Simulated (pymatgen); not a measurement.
# FePO₄: X-ray and neutron lines compared

FePO₄ in the orthorhombic space group Cmcm, with a = 5.274 Å, b = 7.927 Å and c = 6.450 Å (computed by DFT). Both patterns were computed from this one structure by kinematic theory, for Cu Kα₁ radiation (1.5406 Å) and neutrons of 1.225 Å (nuclear scattering alone). The axis d doesn’t depend on the wavelength, so lines of the same planes stand at the same place.

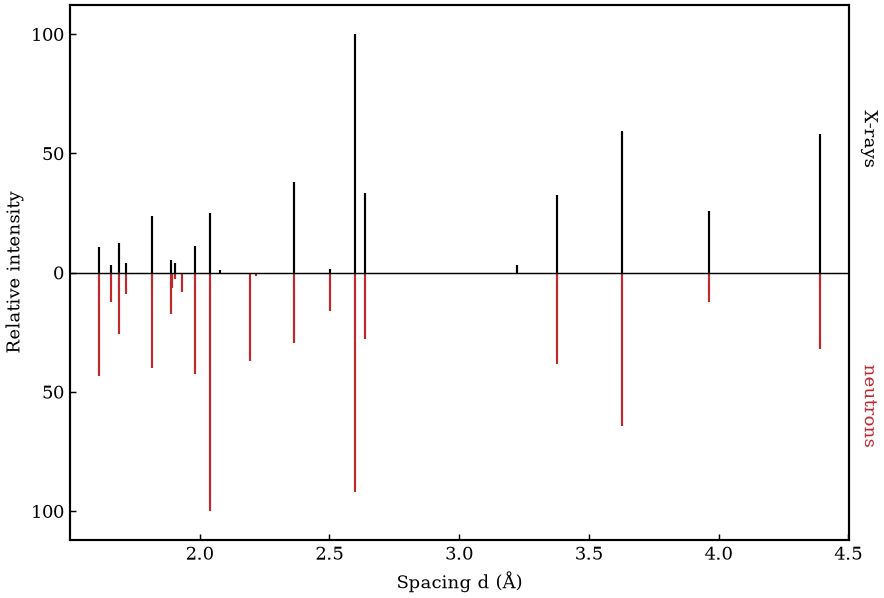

In the range that both cover, (112) (d = 2.599 Å) is the strongest line with X-rays and (202) (d = 2.042 Å) with neutrons. (202) goes from 25 % with X-rays to 100 % with neutrons. (110) goes from 58 % with X-rays to 32 % with neutrons. X-rays scatter from electrons, so Fe with 26 of them outweighs O with 8, and the atoms' scattering falls off towards small d. Neutrons scatter from nuclei, without such a fall-off, and with scattering lengths that have nothing to do with the number of electrons: 9.4 fm for Fe, 5.1 fm for P and 5.8 fm for O. The X-ray pattern was computed with B factors of 1.5 to 1.7 Å², the neutron pattern with the atoms at rest. Both patterns are scaled to their strongest line in the range shown; lines under about 1 % are missing.

Wall times of the underlying runs (pymatgen, FePO4), all on 1 thread of Arm Neoverse V2, shared host:

| run | wall time |
| --- | --- |
| X-ray powder pattern | 1.2 s |
| neutron powder pattern | 1.2 s |
